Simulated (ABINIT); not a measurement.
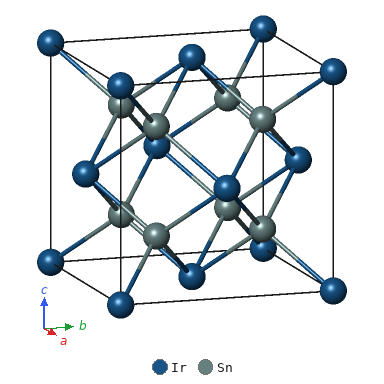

System: Sn₂Ir, space group Fm-3m (No. 225). The picture shows the conventional cell.

Starting cell:
```yaml
crystal:
  lattice:
    - [0.00000, 3.16900, 3.16900]
    - [3.16900, 0.00000, 3.16900]
    - [3.16900, 3.16900, 0.00000]
  atoms:
    - { symbol: Ir, position: [0.00000, 0.00000, 0.00000] }
    - { symbol: Sn, position: [0.75000, 0.75000, 0.75000] }
    - { symbol: Sn, position: [0.25000, 0.25000, 0.25000] }
```

Method: plane-wave DFT, no spin polarisation; energies at scaled volumes of the given cell, shape and fractions fixed, counted from the fit's minimum, third-order Birch-Murnaghan fit (ABINIT 10.8.3). Level: PBEsol.

k mesh 7×7×7; occupations Fermi–Dirac; smearing width 0.05 eV; potentials JTH PAW PBE v2.0; wave cutoff 598.7 eV; program settings ecut fine grid 1197.3 eV.

Describe the result: the energy and pressure against volume. The volume takes the values 19.94, 20.37, 20.79, 21.22, 21.64, 22.07, 22.49 Å³/atom.

A third-order Birch–Murnaghan fit gives V0 = 21.27 Å³/atom, B0 = 126 GPa and B′ = 6.0. The energy is 38.02 meV/atom at volume 19.94 Å³/atom and 24.06 meV/atom at 22.49 Å³/atom; the lowest computed point is at volume 21.22 Å³/atom (0.04 meV/atom). The pressure falls from 9.79 GPa at volume 19.94 Å³/atom to −5.97 GPa at 22.49 Å³/atom, and changes sign near 21.27 Å³/atom.

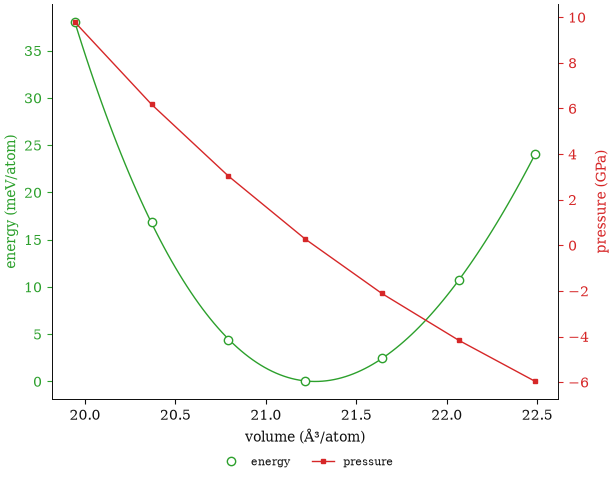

Caveats: pressures at fixed basis lie under the slope of the energies.

Run time: the PBEsol equation of state behind this (3 atoms in its input) needed 5.5 min (wall time) on one thread of Arm Neoverse V2. The command was `abinit run.abi > log 2>&1`. The host was shared with other jobs, which can slow a run.
